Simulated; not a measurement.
## Sb: 6 runs along one coordinate

System: Sb (P-1, 2 atoms in the cell).
Method: DFT, PBEsol, all-electron PAW with datasets made for the crystal, scalar-relativistic, no spin polarisation.

The 6 runs differ only in the geometry, by a strain of the cell at fixed fractional positions. Against run 4, the strain is εxx = −0.01 η, εxy = η, εxz = η, εyy = −0.01 η, εyz = η and εzz = −0.01 η. The structure derives from an entry of the Crystallography Open Database.

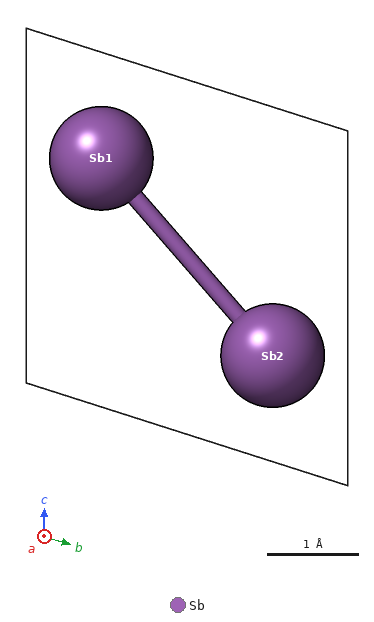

Figure 1. The structure of run 4 (ball-and-stick view of the reduced cell, along the a axis; atoms are numbered from 1 in the order of the input).

## Input of run 4
```yaml
crystal:
  lattice:
    - [2.1755285804, 1.2711226823, 3.7609612501]
    - [-2.1256720836, 1.2496166789, 3.7394552467]
    - [0.0063035032, -2.4645793611, 3.7315835032]
  atoms:
    - { symbol: Sb, position: [0.23364, 0.23364, 0.23364] }
    - { symbol: Sb, position: [0.76636, 0.76636, 0.76636] }
kpoints:
  mp_grid: { grid: [9, 9, 9] }
scf:
  occupations: { method: fermi_dirac, width: 0.05 }
hamiltonian:
  xc: pbesol
  pseudopotentials: { kind: all_electron, datasets: crystal }
output:
  forces: true
  stress: true
  eigenvalues: true
  efg: { contact_densities: true }
```

Command:
```bash
dft run input.yaml --threads 1 --pin off --max-ram 3072MiB --backend cpu --events-out ev --progress --plain --runs-dir out
```

Lattice vectors (Å) and fractional positions of run 4:
```
   2.175529    1.271123    3.760961
  -2.125672    1.249617    3.739455
   0.006304   -2.464579    3.731584
Sb  0.233640  0.233640  0.233640
Sb  0.766360  0.766360  0.766360
```

Run 2 differs from it as follows:
```diff
-    - [2.1755285804, 1.2711226823, 3.7609612501]
-    - [-2.1256720836, 1.2496166789, 3.7394552467]
-    - [0.0063035032, -2.4645793611, 3.7315835032]
+    - [2.1007438352, 1.1827036773, 3.7100774999]
+    - [-2.2004568288, 1.2257156839, 3.7530895065]
+    - [-0.0126070064, -2.5207393611, 3.7688329936]
```

## Results, with one run withheld

```csv
run,strain parameter η (%),"free energy per atom, from the lowest run given (meV)",pressure (GPa)
1,−1.9901,7.57,0.48
2,−1.4926,?,?
3,−0.9951,0.02,0.43
4,0.0000,0.00,0.43
5,0.4975,2.69,0.45
6,0.9951,7.08,0.47
```

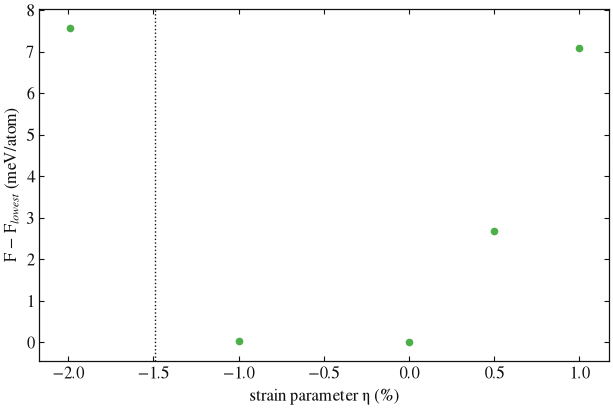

Figure 2. Free energy per atom of the runs given; the dotted line marks run 2.

Estimate the energy of run 2 from the others.

A cubic polynomial in the coordinate, fitted to the 5 runs given, misses them by at most 0.01 meV per atom. With x = η + 0.2985, it reads F = −0.75592 + 1.4667 x + 3.6482 x² − 0.076034 x³ (meV per atom). At run 2 it gives 2.82 meV per atom, and the run itself gives 2.85. The fit has its minimum at η = −0.4983 %.

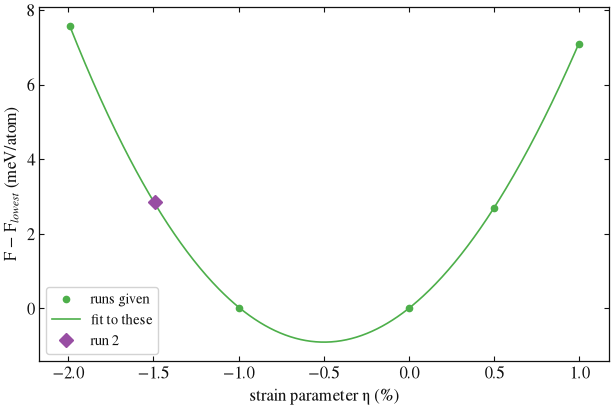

Figure 3. The fit and the withheld run.

## Output, shortened to warnings, some set-up lines, iterations and results (run 2)
```
Basis set: ecut = 140 eV, 227 PW (Γ), exchange–correlation on 40×40×40 points (8 copies of the dense FFT grid, shifted against one another)
Symmetry: 2 space group operations
k-points: 365 of 729
Initial density: superposition of atomic densities (neutral atoms: chi_scale 0, normalization atom)
[...]
SCF iter   1: F=—  HF=-352583.642222 eV  |F-HF|=—  |Δ(HF+E_count)|=         —  Δρ=1.51e-2  dr2=1.09e-1  ethr=1.72e-3  ⟨swp⟩=5.4  Hψ=25149  notcnv=0
SCF iter   2: F=—  HF=-352583.630599 eV  |F-HF|=—  |Δ(HF+E_count)|=   1.16e-2  Δρ=9.13e-3  dr2=4.09e-2  ethr=1.09e-3  ⟨swp⟩=3.2  Hψ=7351  notcnv=0  defer=95
SCF iter   3: F=—  HF=-352583.621266 eV  |F-HF|=—  |Δ(HF+E_count)|=   9.33e-3  Δρ=1.50e-3  dr2=1.40e-3  ethr=1.41e-5  ⟨swp⟩=2.1  Hψ=16204  notcnv=0  defer=26
SCF iter   4: F=—  HF=-352583.621182 eV  |F-HF|=—  |Δ(HF+E_count)|=   8.37e-5  Δρ=6.93e-4  dr2=3.24e-4  ethr=1.40e-5  ⟨swp⟩=2.0  Hψ=5220  notcnv=0  defer=10
SCF iter   5: F=—  HF=-352583.621234 eV  |F-HF|=—  |Δ(HF+E_count)|=   5.20e-5  Δρ=8.84e-5  dr2=6.57e-6  ethr=3.24e-6  ⟨swp⟩=2.0  Hψ=5235  notcnv=0  defer=2
SCF iter   6: F=—  HF=-352583.621241 eV  |F-HF|=—  |Δ(HF+E_count)|=   7.47e-6  Δρ=3.11e-5  dr2=5.54e-7  ethr=6.57e-8  ⟨swp⟩=2.9  Hψ=5806  notcnv=0  defer=1
SCF iter   7: F=—  HF=-352583.621241 eV  |F-HF|=—  |Δ(HF+E_count)|=   1.05e-7  Δρ=9.76e-6  dr2=5.79e-8  ethr=5.54e-9  ⟨swp⟩=2.8  Hψ=5671  notcnv=0  defer=1
SCF iter   8: F=-352583.621241 eV  HF=-352583.621241 eV  |F-HF|=7.57e-9  |Δ(HF+E_count)|=   4.96e-8  Δρ=3.28e-6  dr2=9.47e-9  ethr=5.79e-10  ⟨swp⟩=2.1  Hψ=5219  notcnv=0  …
SCF 1 converged in 8 iterations: F = -352583.621237 eV  dr2 = 9.47e-9
  Residual-converged pass: ⟨swp⟩=3.1  Hψ=6897  notcnv=0  max |occ|·‖R‖ = 5.2e-6 eV (tolerance 5.3e-6 eV)  dr2=9.41e-9  dr2_onsite=8.83e-9  max |Δocc| = 6.7e-9
SCF converged after 8 iterations
Free energy (F): -352583.621237 eV
Harris-Foulkes:  -352583.621237 eV  (|F-HF|=7.57e-9)
Internal energy: -352583.619257 eV  (E = F + TS)
E sigma→0 (E₀):  -352583.620247 eV
Entropy (-TS):   -0.001980 eV (-0.990 meV/atom)
Past the cutoff: the bands carry plane waves up to 1.75 times it, of which those up to 1.5 times it add -0.000158 eV an atom, each by itself; the spheres take 0.000149 eV an atom off the energy for waves past 1.75 times it
By the cutoff:   a pressure is off by up to 0.005 GPa (1.2 times the spheres' own share and the shells' term, over an atom's volume, and 0.004 GPa: a bound that held against runs at twice the plane waves)
Past the cutoffs: a stress includes 0.0011 GPa for waves and charges beyond them, in addition to the slope of what the spheres take
In the spheres:  the bands' charges fall short by 3.9e-7 e at most (sound up to 1e-3), those of shells solved beside the bands by 6.2e-7 e (sound up to 5e-4)
Fermi energy:    12.672341 eV
--- Per-component energies (eV) ---
  E_band       = 71.745995
  E_kinetic    = 106.359655
  E_local      = -2352.217881  (includes V_loc(G=0)·N_el)
  E_nonlocal   = 17.237625
  E_hartree    = 1121.844665
  E_xc         = -161.223704
  E_vxc        = -172.658475  (∫ρ·V_xc dr)
  E_paw        = -356643.319852  (= ΣΔE_a)
  E_vpaw       = -8040.814011  (= ΣTr[D̂ρ^β])
  E_ewald      = -2942.454820
  E_smearing   = -0.001980  (= −TS)
  E_closure    = 8270.155055  (closes the sum)
  Σ components = -352583.621237   (vs F -352583.621237, Δ=0.00e0)
  The terms above E_closure are by the made datasets' own strengths, without shells solved beside the bands.
--- Forces (eV/Å), atoms counted from 1 ---
  atom   1  Sb     0.05422253     0.09481858     0.14687414
  atom   2  Sb    -0.05422253    -0.09481858    -0.14687414
  max |Σ_I F_I| component: 0.00e0 eV/Å
--- Stress (GPa, compression-positive) ---
       -0.031671       0.168175       0.588471
        0.168175       1.234207       1.228543
        0.588471       1.228543       0.144853
  P = ⅓ Tr σ = 0.4491 GPa (4.491 kbar)
  It holds what live shells' own plane waves past their cutoff add
--- PAW observables at the nuclei: V_zz in 10²¹ V/m², potentials from the cell's mean, atoms counted from 1 ---
  atom   1  Sb V_zz =    -5.086533   η = 0.2081   by run symmetry: allowed
            electrostatic potential = -8407.722987 V   contact ρ = 1348064.756021 e/Å³
  atom   2  Sb V_zz =    -5.086533   η = 0.2081   by run symmetry: allowed
[...]
```

Warnings of the run: the field gradients leave out spin–orbit coupling.

Run times: 6 timed runs behind this (inputs of 2 atoms) needed 22 to 24 s of wall time each (median 22 s), on one thread of Arm Neoverse V1. The hosts were shared with other jobs. The program was a development build.
